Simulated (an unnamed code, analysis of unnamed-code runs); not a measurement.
# V_S (+1) in a 56-atom cell of Al2ZnS4 (Fd-3m), part 2 of 2

Wanted: the geometry of V_S at charge +1 in Al2ZnS4 (Fd-3m), and the states that it brings. We take a cell of 56 host atoms with 1 S taken out.

unnamed code; plane-wave PAW DFT, PBEsol; relaxation and single points of a defect supercell at fixed charge in a uniform background.

So far: The structure; Relaxing the atoms, PBEsol.

## Step 3: Single point

Level of this step: plane-wave PAW DFT, PBEsol; single point of a charged defect supercell on the structure relaxed with PBEsol; PAW set soft_1 (unnamed code).

Defect states can disperse in a cell of this size, so the energy is taken again at a 2×2×2 shifted mesh, on the relaxed structure. This run also reports how far each state near the gap is spread, and the spin density at the nuclei.

The sampling is now a 2×2×2 shifted mesh.

Input file qp1_M1.point/input.yaml:

```yaml
crystal:
  checkpoint: "../qp1_M1.relax_smeared.run"
  host: checkpoint
total_charge: 1
basis:
  ecutwfc: 420
  xc_grid: 2
hamiltonian:
  xc: pbesol
  pseudopotentials: { kind: paw, paw: { folder: soft_1 }, xc_functional: pbe }
kpoints:
  mp_grid: { grid: [2, 2, 2], shift: [0.5, 0.5, 0.5] }
magnetization:
  spin_polarized: true
  initial_magnetization: 1
  spin_locking: { lock_magnetization: hard }
scf:
  occupations: { method: fermi_dirac, width: 0.01 }
  max_iter: 80
output:
  forces: true
  eigenvalues: true
  charged_corrections:
    epsilon: 6.54
    static_epsilon: 11.03
    defect_position: [0.384074, 0.615926, 0.615926]
  eigenstates: { localisation: true }
  populations: true
  efg: {}
checkpoint:
  read: "../qp1_M1.relax_smeared.run"
  write: "../qp1_M1.point.run"
  compress: false
  write_wavefunctions: false
  write_every: 100000
```

Command:

```
$ dft run input.yaml --threads 4 --pin off --max-ram 11304MiB --backend cpu --events-out ev --progress --plain --runs-dir out
```

Numbers of over 12 decimals in the logs are rounded to 6 here.

The log of the run:

```text
[...]
crystal.checkpoint: the structure is that of <dir>, a `relax` run, at its step 5: its result, under pbesol at a charge of 1 e; 55 atoms read, 0 with a starting moment; crystal.structure_sha256 for this input is
[...]
Crystal: 55 atoms, lattice volume = 992.076 Å³
Basis set: ecut = 420 eV, 19381 PW (Γ), exchange–correlation on 144×144×144 points (8 copies of the dense FFT grid, shifted against one another)
Bands: 220, of which v1, the nominal top of the filled ones, is band 165 counted from 1 (164 counted from 0)
Symmetry: 1 space group operations
[...]
k-points: 4 of 8 (time reversal used)
[...]
Starting moments: Σ|m| = 1 μB on 55 of 55 sites; this step starts from the density that it was given
[...]
SCF iter   9: F=-62135.250989 eV  HF=-62135.250989 eV  |F-HF|=3.29e-9  |Δ(HF+E_count)|=   1.35e-7  Δρ=6.41e-7 (↑6.41e-7 ↓5.96e-7)  dr2=1.20e-8  dr2_m=1.40e-10  M=1.000 μB ∫|m|=1.047 μB  ethr=3.04e-11  ⟨swp⟩=3.0  Hψ=5602  notcnv=0
SCF 1 converged in 9 iterations: F = -62135.250989 eV  dr2 = 1.20e-8
[...]
SCF converged after 9 iterations
Stability checked in part: among states of this total moment the steps that led to this state did not find it unstable. No probe was made; neither looks for a lower state of another moment (fixed_total_moment; see scf.lower_state_search)
Magnetization: 1.0000 μB (165.0000 up, 164.0000 down)
Absolute magnetization: 1.0512 μB (∫|ρ↑−ρ↓|, with the PAW one-centre terms)
[...]
Per-site moments (μB) at R_I (Å): [(0.011846, 0.950441), (0.00357959, 0.989324), (0.000327105, 0.991166), [... 52 left out ...]
Free energy (F): -62135.250989 eV
[...]
Internal energy: -62135.250989 eV  (E = F + TS)
E sigma→0 (E₀):  -62135.250989 eV
Fermi energy:    8.065801 (↑ 8.261789, ↓ 7.082167) eV
[...]
--- Forces (eV/Å), atoms counted from 1 ---
  atom   1  Al    -0.00854683     0.11751965     0.00673163
  atom   2  Al    -0.02451666    -0.00041275     0.01511022
  [... 3 atoms left out ...]
  atom   6  Al    -0.00439177     0.00959692     0.11357422
  [... 5 atoms left out ...]
  atom  12  Al    -0.11553429     0.00872287     0.00371272
  [... 5 atoms left out ...]
  atom  18  Zn     0.11267088    -0.11165873    -0.11049907
  [... 9 atoms left out ...]
  atom  28  S      0.00449630    -0.01789422     0.05075917
  [... 3 atoms left out ...]
  atom  32  S      0.05568718    -0.04981439    -0.04329740
  [... 7 atoms left out ...]
  atom  40  S     -0.04902633    -0.01882433    -0.00258606
  [... 6 atoms left out ...]
  atom  47  S      0.01910541    -0.00120951     0.04959102
  [... 2 atoms left out ...]
  atom  50  S      0.04545175    -0.04671621    -0.05658802
  [... 4 atoms left out ...]
  atom  55  S      0.04595521    -0.05210859    -0.04462006
  max |Σ_I F_I| component: 1.15e-5 eV/Å
--- PAW observables at the nuclei: V_zz in 10²¹ V/m², potentials from the cell's mean, atoms counted from 1 ---
  atom   1  Al V_zz =    +1.375719   η = 0.1125   by run symmetry: allowed
            electrostatic potential = -1227.303249 V   contact ρ = 10084.947198 e/Å³   contact ρ_s (e/Å³): all electrons +0.173008, valence +0.178433
  [... 8 lines on atoms farther from the defect left out ...]
  atom   6  Al V_zz =    +1.380200   η = 0.1120   by run symmetry: allowed
[...]
atom  12  Al V_zz =    +1.377010   η = 0.1130   by run symmetry: allowed
[...]
atom  18  Zn V_zz =    +7.139525   η = 0.0026   by run symmetry: allowed
[...]
atom  28  S  V_zz =    +2.696743   η = 0.6131   by run symmetry: allowed
[...]
atom  32  S  V_zz =    +3.355201   η = 0.4319   by run symmetry: allowed
[...]
atom  40  S  V_zz =    +2.700194   η = 0.6130   by run symmetry: allowed
[...]
atom  47  S  V_zz =    +2.699155   η = 0.6175   by run symmetry: allowed
[...]
atom  50  S  V_zz =    +3.363986   η = 0.4350   by run symmetry: allowed
[...]
atom  55  S  V_zz =    +3.363958   η = 0.4331   by run symmetry: allowed
[...]
--- Charged-cell corrections in eV (Makov–Payne, q = +1.000 e, ε = 6.540 of the electrons, 11.030 with the ions) ---
[...]
E_corr1          = +0.313185  (monopole, q²α_M/2εL)
  F Makov-Payne    = n/a  (the rows are of the electrons' constant alone; dft place-levels tells what screens the charge)
[...]
--- Band table (eV; the first three rows and the last of 8) ---
[...]
[... further k-points left out ...]
--- Löwdin populations: 55 sites ---
  site symbol       q [e]    m [muB]
     0     Al      2.5616     0.1227
     1     Al      2.5509     0.0078
  [... 3 atoms left out ...]
     5     Al      2.5615     0.1226
  [... 5 atoms left out ...]
    11     Al      2.5613     0.1223
  [... 5 atoms left out ...]
    17     Zn     10.8026     0.1354
  [... 9 atoms left out ...]
    27      S      6.4218     0.0066
  [... 3 atoms left out ...]
    31      S      6.3929     0.0216
  [... 7 atoms left out ...]
    39      S      6.4219     0.0066
  [... 6 atoms left out ...]
    46      S      6.4218     0.0066
  [... 2 atoms left out ...]
    49      S      6.3930     0.0216
  [... 4 atoms left out ...]
    54      S      6.3930     0.0216
  spilling = 0.010286 (of n_electrons = 329.000000)
```

The job ended after 2.9 min (4 threads of Arm Neoverse V2, shared host; peak memory 4.3 GiB).

Reading the cycles: dr2 is the Hartree energy of the density residual (eV), the measure of convergence; HF is the Harris–Foulkes estimate of the energy, which meets the free energy F at convergence.

Under PBEsol at a 2×2×2 shifted mesh the largest force component on this structure is 0.12 eV/Å, so it isn't at rest in these settings.

From eigenstates.tsv, first k-point; energies on the run's zero. The participation number counts the atoms that a state is spread over, of 55; bands count from 0.

```csv
spin,band,energy (eV),occupation,participation,largest share on,share
down,158,5.456,1.00,31.6,S42,0.05
down,159,5.682,1.00,27.5,S31,0.08
down,160,5.694,1.00,27.7,S38,0.09
down,161,5.761,1.00,33.9,S28,0.05
down,162,5.821,1.00,36.7,S25,0.06
down,163,5.867,1.00,37.9,S33,0.05
down,164,8.294,0.00,15.3,Zn18,0.20
down,165,8.817,0.00,46.1,Al11,0.04
down,166,9.040,0.00,40.3,Al1,0.05
down,167,9.108,0.00,41.0,Zn18,0.05
down,168,9.452,0.00,23.9,Zn18,0.11
up,159,5.673,1.00,27.3,S31,0.08
up,160,5.688,1.00,27.3,S38,0.10
up,161,5.754,1.00,34.0,S28,0.05
up,162,5.814,1.00,36.6,S25,0.06
up,163,5.860,1.00,37.8,S33,0.05
up,164,7.747,1.00,10.7,Zn18,0.26
up,165,8.774,0.00,44.0,Al12,0.04
up,166,9.007,0.00,39.0,Al6,0.06
up,167,9.010,0.00,42.4,Zn18,0.05
up,168,9.269,0.00,22.0,Zn18,0.14
up,169,9.471,0.00,20.8,Al12,0.17
```

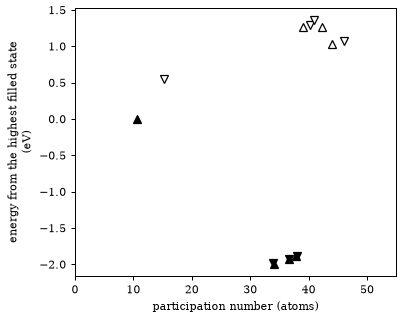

States next to the filling edge at the first k-point: energy against spread. Filled marks are occupied, open marks empty; triangles up and down are the spins.

Under PBEsol at the first k-point of a 2×2×2 shifted mesh, the highest filled state is spin up, spread over 11 of 55 atoms, and the lowest empty one, 0.55 eV above it, is spin down, spread over 15 of 55 atoms.

Valence electrons by atom (Löwdin), nearest atoms first, with the excess over far atoms of the same element, which can also hold differences between inequivalent host sites (the log counts sites from 0):

```
atom  distance from the centre (Å)  electrons  excess
Zn18                          2.42     10.803   0.109
 Al1                          2.59      2.562   0.010
Al12                          2.60      2.561   0.010
 Al6                          2.60      2.561   0.010
 S50                          3.18      6.393  -0.034
 S32                          3.18      6.393  -0.034
 S55                          3.18      6.393  -0.034
 S28                          3.50      6.422  -0.005
```

The largest moments in the atoms' spheres: Zn18 0.05, S32 0.01, S55 0.01, S50 0.01, Al1 0.01, Al6 0.01 μB.

Isotropic hyperfine couplings from the contact spin densities (Fermi contact term with core polarisation, no dipolar part), the largest:

```csv
atom,isotope,distance from the centre (Å),contact spin density (e/Å³),A (MHz)
Zn18,67Zn,2.42,4.89,203.1
Al16,27Al,4.40,0.219,37.8
Al14,27Al,4.40,0.219,37.8
Al13,27Al,4.40,0.218,37.7
Al1,27Al,2.59,0.173,29.9
Al6,27Al,2.60,0.173,29.8
Al12,27Al,2.60,0.172,29.6
Zn19,67Zn,5.31,0.430,17.9
Zn20,67Zn,5.31,0.430,17.8
Zn17,67Zn,5.31,0.429,17.8
```

From the caveats of place-levels on the PBEsol run of this state at a 2×2×2 shifted mesh, each cut to its opening words:

- charge +1 (1 μB): it parts from the run at its places by a charge that spreads by about 2 Å along one vector (1.7 Å or more is wide), by its potential at epsilon 6.54, taken for [...]

## Step 4: Summary of results

```json
{"charge": "+1", "total moment": "1.00 μB, locked in the input", "energy gained in the first finished relaxation of this state as set up": "1.13 eV, from the randomly displaced start", "largest displacement from the ideal sites": "0.20 Å", "atoms nearest to the centre": "Zn 2.42, Al 2.59, Al 2.60, Al 2.60, S 3.18, S 3.18, S 3.18 Å", "highest filled state at the first k-point": "spin up, spread over 11 of 55 atoms", "lowest empty state at the first k-point": "0.55 eV above it, spin down, spread over 15 of 55 atoms", "largest contact hyperfine coupling": "203 MHz (67Zn, Zn18)"}
```

What this shows: At charge +1 the cell relaxes by 1.13 eV from its start (a figure that depends in part on that start) in its first finished relaxation; after the last one (PBEsol) atoms stand up to 0.20 Å from the ideal sites; at the first k-point the highest filled state is spread over 11 of 55 atoms and the lowest empty one lies 0.55 eV above it. place-levels (PBEsol) holds charge +1 at 1 μB, and puts (+2/+1) at 1.65 eV (no change of the lowest state) and (+1/0) at 1.20 eV (no change of the lowest state) above the valence top, with a gap of 2.37 eV. The energy fell by 1.132 eV from the randomly displaced start; against the sites as typed, Al12 ends farthest off, by 0.20 Å, once the mean shift is taken out. Against a neutral run at the same places, place-levels reads the difference in charge as wide (1.98 Å where it is widest against the cell, wide from 1.73 Å); the carrier so read can be that of either run. Limits: PBEsol makes the gap too small and tends to spread out bound carriers; force components of up to 0.12 eV/Å remain in a run at the final settings.

[Logs are printed without paths, hosts, clocks, repeated set-up lines and the standing remarks that a program may print on its own settings, such as how far it seeks lower states.]

[Hosts, paths, dates, database ids (printed as entryN), source tags and the programs' standing remarks are cut or masked in the printed files.]

[A defect's name tells the site on which it was built; relaxed atoms can leave that site.]

[For some hosts the program warned that the k-mesh of the response run may be too coarse for force constants and the static dielectric constant; such warnings are not shown here.]
